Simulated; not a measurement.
# Bands by layer and vacuum level of the (100) face of fcc Pd (6-atom slab), part 4 of 4

Aim: the bands that angle-resolved photoemission would see on the (100) face of fcc Pd (6-atom slab), and the vacuum level. Spin–orbit coupling is left out of the bands unless a step names it.

What experiments report for this system:
- Relaxation, change of first interlayer spacing d12 relative to bulk spacing, clean surface after hydrogen desorption: 0.6 % (LEED I/V analysis; single crystal held above the hydrogen desorption temperature; 400 K; Measured hot at 400 K after hydrogen desorption; clean and hollow-H models fit almost equally well; no error bar given). “Effect of hydrogen on the atomic structure of Pd(001)”, 2004, arxiv:cond-mat/0411685.
- Core-level shift, Pd 3d5/2 surface component relative to bulk, towards lower binding energy: -0.4 eV (synchrotron XPS, photon energy 500 eV; clean sputtered and annealed Pd(100); from a two-component fit of overlapping peaks; overall resolution about 0.2 eV). “The pseudomorphic to bulk fcc phase transition of thin Ni films on Pd(100)”, 2004, arxiv:cond-mat/0401221.

DFT, PBEsol, plane-wave PAW, scalar-relativistic; PAW set soft_1.

So far, work function, upper face (eV): step 2 (relaxing the atoms) 5.22; step 3 (layer-resolved bands, DOS and potential) 5.23.

## (7) Z+1 stand-in on atom 13

System of this step: AgPd23. The cell holds 24 atoms: 23 Pd and 1 Ag. Cell: a = 5.506 Å, b = 7.786 Å, c = 22.733 Å, α = 90.0°, β = 90.0°, γ = 135.0°. It derives from Pd. Regions: L1, 4 atoms (4 Pd); L2, 4 atoms (4 Pd); L3, 4 atoms (4 Pd); mid, 4 atoms (1 Ag and 3 Pd); rest, 8 atoms (8 Pd). Vacuum lies along c.

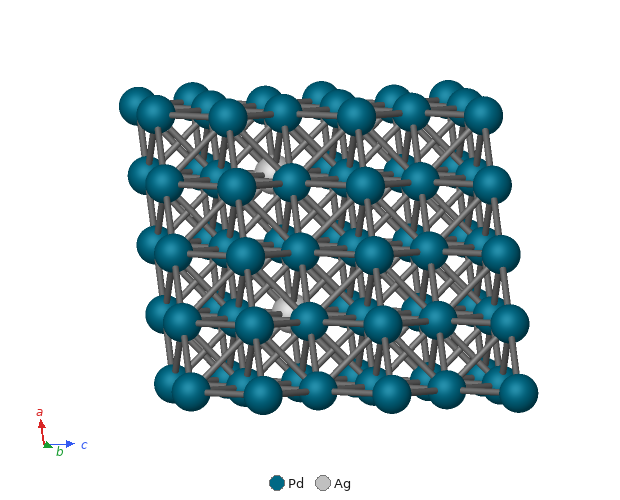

The cell of this step (palladium blue, silver light grey). 2×1×1 cells are drawn. Some periodic images of atoms are drawn too.

The same swap on atom 13.

File input.yaml:

```yaml
crystal:
  lattice:
    - [5.5055333984, 0.0, 0.0]
    - [-5.5055333984, 5.5055333984, 0.0]
    - [0.0, 0.0, 22.7325]
  atoms:
    - { symbol: Pd, position: [0.5, 0.5, 0.7103971339] }
    - { symbol: Pd, position: [0.5, 1.0, 0.7103971339] }
    - { symbol: Pd, position: [1.0, 0.5, 0.7103971339] }
    - { symbol: Pd, position: [1.0, 1.0, 0.7103971339] }
    - { symbol: Pd, position: [0.5, 0.25, 0.6270797502] }
    - { symbol: Pd, position: [0.5, 0.75, 0.6270797502] }
    - { symbol: Pd, position: [1.0, 0.25, 0.6270797502] }
    - { symbol: Pd, position: [1.0, 0.75, 0.6270797502] }
    - { symbol: Pd, position: [0.5, 0.5, 0.542813153] }
    - { symbol: Pd, position: [0.5, 1.0, 0.542813153] }
    - { symbol: Pd, position: [1.0, 0.5, 0.542813153] }
    - { symbol: Pd, position: [1.0, 1.0, 0.542813153] }
    - { symbol: Ag, position: [0.5, 0.25, 0.457186847] }
    - { symbol: Pd, position: [0.5, 0.75, 0.457186847] }
    - { symbol: Pd, position: [1.0, 0.25, 0.457186847] }
    - { symbol: Pd, position: [1.0, 0.75, 0.457186847] }
    - { symbol: Pd, position: [0.5, 0.5, 0.3729202498] }
    - { symbol: Pd, position: [0.5, 1.0, 0.3729202498] }
    - { symbol: Pd, position: [1.0, 0.5, 0.3729202498] }
    - { symbol: Pd, position: [1.0, 1.0, 0.3729202498] }
    - { symbol: Pd, position: [0.5, 0.25, 0.2896028661] }
    - { symbol: Pd, position: [0.5, 0.75, 0.2896028661] }
    - { symbol: Pd, position: [1.0, 0.25, 0.2896028661] }
    - { symbol: Pd, position: [1.0, 0.75, 0.2896028661] }
kpoints:
  mp_grid: { grid: [10, 10, 1] }
scf:
  occupations: { method: fermi_dirac, width: 0.05 }
  n_extra_bands: 10
hamiltonian:
  xc: pbesol
  pseudopotentials: { kind: paw, paw: { folder: soft_1 }, xc_functional: pbe }
output:
  forces: true
  write_potential: true
  volumetric_format: []
efield:
  axis: 3
  dipole_correction: true
```

Launch:

```bash
> dft run input.yaml --threads 8 --pin off --max-ram 22528MiB --backend cpu --events-out ev --progress --plain --runs-dir out
```

Numbers of over 12 decimals in the logs are rounded to 6 here.

Output:

```text
[...]
Crystal: 24 atoms, lattice volume = 689.042 Å³
Basis set: ecut = 420 eV, 13375 PW (Γ), exchange–correlation on 80×108×320 points (8 copies of the dense FFT grid, shifted against one another)
Bands: 227, of which v1, the nominal top of the filled ones, is band 217 counted from 1 (216 counted from 0)
Symmetry: 8 space group operations
[...]
k-point 0: bands = [... 213 lower, 7.6550, 7.6550, 7.7035, 7.7510, 7.7574, 7.7715, 8.0837, 8.1018, ... 6 higher]
  k-point 1: bands = [... 213 lower, 7.4748, 7.6595, 7.6724, 7.6772, 7.7088, 7.9363, 7.9996, 8.0156, ... 6 higher]
  k-point 2: bands = [... 213 lower, 7.4831, 7.4919, 7.5104, 7.5220, 7.5697, 7.6715, 7.7678, 7.8236, ... 6 higher]
  k-point 20: bands = [... 213 lower, 7.2024, 7.2024, 7.2151, 7.4350, 7.4350, 7.5853, 7.5873, 7.6179, ... 6 higher]
[key lines of the parts left out:]
SCF converged after 15 iterations
Free energy (F): -166369.319615 eV
Fermi energy:    7.479095 eV
Dipole field:    D = 0.000566 V/Å  (p = 0.002155 e·Å, saw-weighted, corrected)
Work function:   Φ+ = 5.2235 eV   Φ− = 5.2364 eV
```

The job ended after 91 s (8 threads of Arm Neoverse V2, shared host; peak memory 7 GiB).

## (8) Shifts from the Z+1 runs

An atom with a screened core hole acts like the next element, so the difference of two such total energies is the shift between the two sites; positive is more bound. Shifts count from the last listed atom of each element.

```
atom   region  replaced by  shell meant  free energy (eV)  shift (eV)
 Pd1  layer 1           Ag           3d       -166369.633       -0.31
 Pd5  layer 2           Ag           3d       -166369.339       -0.02
 Pd9  layer 3           Ag           3d       -166369.320       -0.00
Pd13   middle           Ag           3d       -166369.320       +0.00
```

The stand-in's nearest image is 5.5 Å away. The method gives no absolute levels and the same shift for every shell of an atom. Sites with equal energies can be equivalent by symmetry.

## (9) What came out

```
work function                                                                 : 5.23 eV
states held at the top                                                        : -0.06 eV at Γ (48 % on each face); 0.26 eV at (½,0) (49 % on each face); 0.61 eV at (½,0) (50 % on each face)
Pd 4d centre of the filled part above −10 eV, from the plotted curve, layer 1 : -2.08 eV
Pd 4d centre of the filled part above −10 eV, from the plotted curve, layer 3 : -2.68 eV
Pd 4d centre of the filled part above −10 eV, from the plotted curve, middle  : -2.68 eV
Pd core shifts among the listed atoms, from the last listed one               : -0.31 to +0.00 eV
```

**Reading.** The Fermi level of the (100) face of fcc Pd (6-atom slab) lies 5.23 eV below the vacuum. 3 levels of weight over 0.3 between −3.0 and 3.0 eV at the labelled points keep to the outer layers (over 36 % in the top region, under 6 % in the middle), as surface states do (in so thin a slab a quantum-well level with a node in the middle can look the same); of these the nearest to the zero is at -0.06 eV (Γ). Core shifts by the Z+1 route: Pd -0.31 to +0.00 eV. Among the sites run, the most bound Pd 3d level is that of Pd13 (middle), tied with Pd9, bonded to 12 Pd; the least bound, 0.31 eV shallower, that of Pd1 (layer 1), bonded to 8 Pd. No difference from the measured values is worked out, since they weren't matched one to one with these outputs. Small or evenly spaced maxima in the DOS and spectra can be ripples of the k-mesh or the slab's few quantum-well levels. Spin–orbit coupling is left out, which matters for the heavy atoms here. The slab's own atoms span 9.6 Å, so bulk bands appear as a few quantum-well levels, and states of the two faces can mix. The program warns of density or levels in the vacuum in some of these runs, so vacuum levels and energy differences can be a little off.

[Logs are printed without paths, hosts, clocks, repeated set-up lines and the standing remarks that a program may print on its own settings, such as how far it seeks lower states.]

[Hosts, paths, dates, database ids (printed as entryN), source tags and the programs' standing remarks are cut or masked in the printed files.]

[Maps of the electrostatic potential energy from the program leave out the sawtooth potential of an applied field or a dipole correction, so their vacuum need not be flat; work functions include it.]
